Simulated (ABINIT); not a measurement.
**Run report: ZrH$_{3}$, positron calculation (part 1 of 2)**

- system: ZrH$_{3}$ (Pm-3m, 4 atoms in the cell)
- method: Kohn-Sham DFT of a periodic cell, LDA, JTH PAW LDA v2.0, no spin polarisation (ABINIT 10.8.3)

The structure derives from a Materials Project entry.

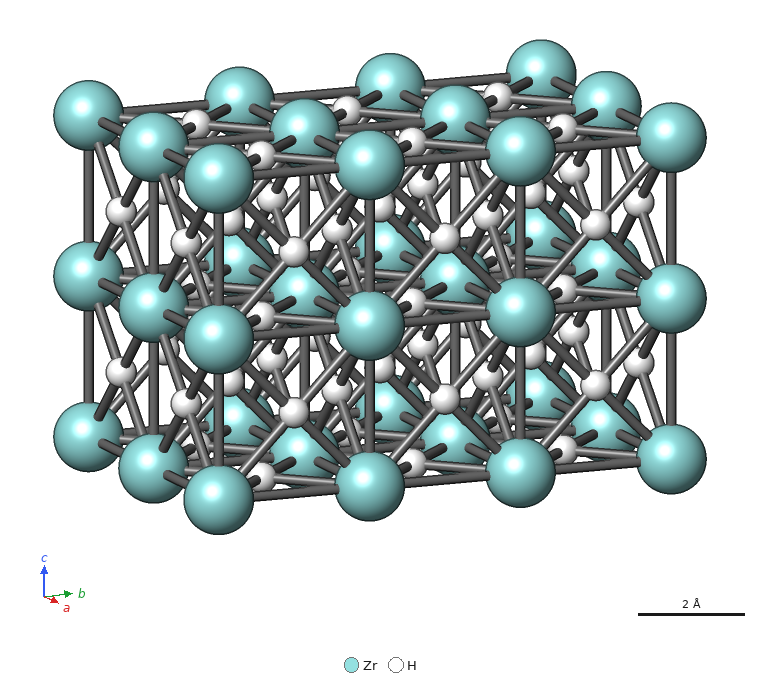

Fig. 1: The input geometry (ball-and-stick view of the cell of the calculation, repeated 2 × 3 × 2, seen slightly off an axis). An atom can appear more than once, as a periodic image.

### Input
```
ndtset 2

pp_dirpath "./"
pseudos "Zr.LDA_PW-JTH.xml, H.LDA_PW-JTH.xml"

acell 3.126038 3.126038 3.126038 Angstrom
rprim
     1.0000000000     0.0000000000     0.0000000000
     0.0000000000     1.0000000000     0.0000000000
     0.0000000000     0.0000000000     1.0000000000
ntypat 2
znucl 40 1
natom 4
typat 1 2 2 2
xred
            0.0            0.0            0.0
            1/2            1/2            0.0
            1/2            0.0            1/2
            0.0            1/2            1/2

ecut 19.0
pawecutdg 38.0

ixc 7

nstep 80

iomode 3
prteig 0
prtebands 0
prtwf 0

kptopt1 1
ngkpt1 6 6 6
nshiftk1 1
shiftk1 0.0 0.0 0.0
nband1 12
occopt1 3
tsmear1 0.05 eV
tolvrs1 1.0e-10
prtden1 1

positron2 1
ixcpositron2 1
getden2 1
kptopt2 0
nkpt2 1
kpt2 0.0 0.0 0.0
nband2 1
occopt2 2
occ2 1.0
posocc2 1.0
toldfe2 1.0e-7
nline2 10
nnsclo2 2
optforces2 0
optstress2 0
prtden2 0
```

Run on 1 thread of AMD EPYC (Zen 5), 32 GiB of memory available, shared host.

Launched with:
```bash
abinit run.abi > log 2>&1
```

### The program's output
```
.Version 10.8.3 of ABINIT
 DATASET    1 : space group Pm -3 m (#221); Bravais cP (primitive cubic)
================================================================================
 Values of the parameters that define the memory need for DATASET  1.
     intxc =       0    ionmov =       0      iscf =      17    lmnmax =      18
     lnmax =       6     mgfft =      24  mpssoang =       3    mqgrid =    3001
     natom =       4  nloc_mem =       2    nspden =       1   nspinor =       1
    nsppol =       1      nsym =      48    n1xccc =       1    ntypat =       2
    occopt =       3   xclevel =       1
       mpw =         824          nfft =       13824          nkpt =          20
 PAW method is used; the additional fine FFT grid is defined by:
   mgfftf=        36    nfftf =     46656
================================================================================
================================================================================

 DATASET    2 : space group Pm -3 m (#221); Bravais cP (primitive cubic)
================================================================================
 Values of the parameters that define the memory need for DATASET  2.
     intxc =       0    ionmov =       0      iscf =      17    lmnmax =      18
     lnmax =       6     mgfft =      24  mpssoang =       3    mqgrid =    3001
     natom =       4  nloc_mem =       2    nspden =       1   nspinor =       1
    nsppol =       1      nsym =      48    n1xccc =       1    ntypat =       2
    occopt =       2   xclevel =       1
       mpw =         400          nfft =       13824          nkpt =           1
 PAW method is used; the additional fine FFT grid is defined by:
   mgfftf=        36    nfftf =     46656
================================================================================
================================================================================

--------------------------------------------------------------------------------
------------- Echo of variables that govern the present computation ------------
--------------------------------------------------------------------------------
 -outvars: echo values of preprocessed input variables --------
            acell      5.9073556792E+00  5.9073556792E+00  5.9073556792E+00 Bohr
              amu      9.12240000E+01  1.00794000E+00
             ecut      1.90000000E+01 Hartree
           getden1          0
           getden2          1
              ixc           7
           jdtset        1    2
           kptopt1          1
           kptopt2          0
         kptrlatt        6    0    0      0    6    0      0    0    6
          kptrlen1     3.54441341E+01
          kptrlen2     3.00000000E+01
            natom           4
            nband1         12
            nband2          1
           ndtset           2
            ngfft          24      24      24
          ngfftdg          36      36      36
             nkpt1         20
             nkpt2          1
            nline1          4
            nline2         10
           nnsclo1          0
           nnsclo2          2
            nstep          80
             nsym          48
           ntypat           2
           occopt1          3
           occopt2          2
        optforces1          2
        optforces2          0
        optstress1          1
        optstress2          0
        pawecutdg      3.80000000E+01 Hartree
         positron1          0
         positron2          1
           prtden1          1
           prtden2          0
        prtebands           0
           prteig           0
            prtwf           0
           shiftk1     0.00000000E+00  0.00000000E+00  0.00000000E+00
           shiftk2     5.00000000E-01  5.00000000E-01  5.00000000E-01
          spgroup         221
           toldfe1     0.00000000E+00 Hartree
           toldfe2     1.00000000E-07 Hartree
           tolvrs1     1.00000000E-10
           tolvrs2     0.00000000E+00
           tsmear1     1.83746611E-03 Hartree
           tsmear2     1.00000000E-02 Hartree
            typat      1  2  2  2
           useylm           1
           xangst      0.0000000000E+00  0.0000000000E+00  0.0000000000E+00
                       1.5630190000E+00  1.5630190000E+00  0.0000000000E+00
                       1.5630190000E+00  0.0000000000E+00  1.5630190000E+00
                       0.0000000000E+00  1.5630190000E+00  1.5630190000E+00
            xcart      0.0000000000E+00  0.0000000000E+00  0.0000000000E+00
                       2.9536778396E+00  2.9536778396E+00  0.0000000000E+00
                       2.9536778396E+00  0.0000000000E+00  2.9536778396E+00
                       0.0000000000E+00  2.9536778396E+00  2.9536778396E+00
             xred      0.0000000000E+00  0.0000000000E+00  0.0000000000E+00
                       5.0000000000E-01  5.0000000000E-01  0.0000000000E+00
                       5.0000000000E-01  0.0000000000E+00  5.0000000000E-01
                       0.0000000000E+00  5.0000000000E-01  5.0000000000E-01
            znucl       40.00000    1.00000

================================================================================

 chkinp: Checking input parameters for consistency, jdtset=   1.

 chkinp: Checking input parameters for consistency, jdtset=   2.

================================================================================
== DATASET  1 ==================================================================

--- !DatasetInfo
iteration_state: {dtset: 1, }
dimensions: {natom: 4, nkpt: 20, mband: 12, nsppol: 1, nspinor: 1, nspden: 1, mpw: 824, }
cutoff_energies: {ecut:  19.0, pawecutdg:  38.0, }
electrons: {nelect:   1.50000000E+01, charge:   0.00000000E+00, occopt:   3.00000000E+00, tsmear:   1.83746611E-03, }
meta: {optdriver: 0, ionmov: 0, optcell: 0, iscf: 17, paral_kgb: 0, }
...

 Exchange-correlation functional for the present dataset will be:
  LDA: Perdew-Wang 92 LSD fit to Ceperley-Alder data - ixc=7
  J.P.Perdew and Y.Wang, PRB 45, 13244 (1992)

 Real(R)+Recip(G) space primitive vectors, cartesian coordinates (Bohr,Bohr^-1):
 R(1)=  5.9073557  0.0000000  0.0000000  G(1)=  0.1692805  0.0000000  0.0000000
 R(2)=  0.0000000  5.9073557  0.0000000  G(2)=  0.0000000  0.1692805  0.0000000
 R(3)=  0.0000000  0.0000000  5.9073557  G(3)=  0.0000000  0.0000000  0.1692805
 Unit cell volume ucvol=  2.0614811E+02 bohr^3
 Angles (23,13,12)=  9.00000000E+01  9.00000000E+01  9.00000000E+01 degrees

 Coarse grid specifications (used for wave-functions):

 getcut: wavevector=  0.0000  0.0000  0.0000  ngfft=  24  24  24
         ecut(hartree)=     19.000   => boxcut(ratio)=   2.07050

 Fine grid specifications (used for densities):

 getcut: wavevector=  0.0000  0.0000  0.0000  ngfft=  36  36  36
         ecut(hartree)=     38.000   => boxcut(ratio)=   2.19610

--- Pseudopotential description ------------------------------------------------
- pspini: atom type   1  psp file is ./Zr.LDA_PW-JTH.xml
 Pseudopotential format is: paw10
 basis_size (lnmax)=  6 (lmn_size= 18), orbitals=   0   0   1   1   2   2
 Spheres core radius: rc_sph= 2.22030268
 Shapefunction is BESSEL type: shapef(r,l)=aa(1,l)*jl(q(1,l)*r)+aa(2,l)*jl(q(2,l)*r)
 Radius for shape functions =  2.22030268
 Compensation charge density is not taken into account in XC energy/potential

- pspini: atom type   2  psp file is ./H.LDA_PW-JTH.xml
 Pseudopotential format is: paw10
 basis_size (lnmax)=  3 (lmn_size=  5), orbitals=   0   0   1
 Spheres core radius: rc_sph= 0.99495033
 Shapefunction is SIN type: shapef(r)=[sin(pi*r/rshp)/(pi*r/rshp)]**2
 Radius for shape functions =  0.79672474
 Compensation charge density is not taken into account in XC energy/potential

   2.44470632E+02                                ecore*ucvol(ha*bohr**3)
--------------------------------------------------------------------------------

================================================================================

--- !BeginCycle
iteration_state: {dtset: 1, }
solver: {iscf: 17, nstep: 80, nline: 4, wfoptalg: 10, }
tolerances: {tolvrs: 1.00E-10, }
...

     iter   Etot(hartree)      deltaE(h)  residm     nres2
 ETOT  1  -49.410137594137    -4.941E+01 3.445E-01 1.126E+01
 ETOT  2  -49.457369622937    -4.723E-02 3.756E-02 7.521E-01
 ETOT  3  -49.457164736625     2.049E-04 3.605E-03 9.826E-02
 ETOT  4  -49.457167508681    -2.772E-06 1.646E-03 8.377E-04
 ETOT  5  -49.457168226710    -7.180E-07 1.414E-03 8.018E-05
 ETOT  6  -49.457168204134     2.258E-08 2.404E-04 1.561E-06
 ETOT  7  -49.457168202810     1.324E-09 1.684E-04 1.882E-07
 ETOT  8  -49.457168203016    -2.068E-10 8.088E-05 2.795E-09
 ETOT  9  -49.457168203005     1.098E-11 4.776E-05 1.260E-10
 ETOT 10  -49.457168203006    -9.734E-13 2.594E-05 9.795E-12

 At SCF step   10       nres2   =  9.80E-12 < tolvrs=  1.00E-10 =>converged.

 Cartesian components of stress tensor (hartree/bohr^3)
  sigma(1 1)=  2.30012107E-04  sigma(3 2)=  0.00000000E+00
  sigma(2 2)=  2.30012107E-04  sigma(3 1)=  0.00000000E+00
  sigma(3 3)=  2.30012107E-04  sigma(2 1)=  0.00000000E+00

--- !ResultsGS
iteration_state: {dtset: 1, }
comment   : Summary of ground state results
lattice_vectors:
- [  5.9073557,   0.0000000,   0.0000000, ]
- [  0.0000000,   5.9073557,   0.0000000, ]
- [  0.0000000,   0.0000000,   5.9073557, ]
lattice_lengths: [   5.90736,    5.90736,    5.90736, ]
lattice_angles: [ 90.000,  90.000,  90.000, ] # degrees, (23, 13, 12)
lattice_volume:   2.0614811E+02
convergence: {deltae: -9.734E-13, res2:  9.795E-12, residm:  2.594E-05, diffor: null, }
etotal    :  -4.94571682E+01
entropy   :   0.00000000E+00
fermie    :   3.42899481E-01
cartesian_stress_tensor: # hartree/bohr^3
- [  2.30012107E-04,   0.00000000E+00,   0.00000000E+00, ]
- [  0.00000000E+00,   2.30012107E-04,   0.00000000E+00, ]
- [  0.00000000E+00,   0.00000000E+00,   2.30012107E-04, ]
pressure_GPa:  -6.7672E+00
xred      :
- [  0.0000E+00,   0.0000E+00,   0.0000E+00, Zr]
- [  5.0000E-01,   5.0000E-01,   0.0000E+00,  H]
- [  5.0000E-01,   0.0000E+00,   5.0000E-01,  H]
- [  0.0000E+00,   5.0000E-01,   5.0000E-01,  H]
cartesian_forces: # hartree/bohr
- [ -0.00000000E+00,  -0.00000000E+00,  -0.00000000E+00, ]
- [ -0.00000000E+00,  -0.00000000E+00,  -0.00000000E+00, ]
- [ -0.00000000E+00,  -0.00000000E+00,  -0.00000000E+00, ]
- [ -0.00000000E+00,  -0.00000000E+00,  -0.00000000E+00, ]
force_length_stats: {min:   0.00000000E+00, max:   0.00000000E+00, mean:   0.00000000E+00, }
...

 Integrated electronic density in atomic spheres:
 ------------------------------------------------
 Atom  Sphere_radius  Integrated_density
    1        2.22030          9.06352013
    2        0.99495          0.42326584
    3        0.99495          0.42326584
    4        0.99495          0.42326584

================================================================================

 ----iterations are completed or convergence reached----

 Mean square residual over all n,k,spin=   11.853E-08; max=  25.943E-06
 reduced coordinates (array xred) for    4 atoms
       0.000000000000      0.000000000000      0.000000000000
       0.500000000000      0.500000000000      0.000000000000
       0.500000000000      0.000000000000      0.500000000000
       0.000000000000      0.500000000000      0.500000000000
 rms dE/dt=  0.0000E+00; max dE/dt=  0.0000E+00; dE/dt below (all hartree)
    1       0.000000000000      0.000000000000      0.000000000000
    2       0.000000000000      0.000000000000      0.000000000000
    3       0.000000000000      0.000000000000      0.000000000000
    4       0.000000000000      0.000000000000      0.000000000000

 cartesian coordinates (angstrom) at end:
    1      0.00000000000000     0.00000000000000     0.00000000000000
    2      1.56301900000000     1.56301900000000     0.00000000000000
    3      1.56301900000000     0.00000000000000     1.56301900000000
    4      0.00000000000000     1.56301900000000     1.56301900000000
```

Timing: the ABINIT run behind this (4 atoms in its input) took 3.9 s of wall time on one thread of AMD EPYC 9R45 (Zen 5). The machine was shared with other jobs, which can slow a run.
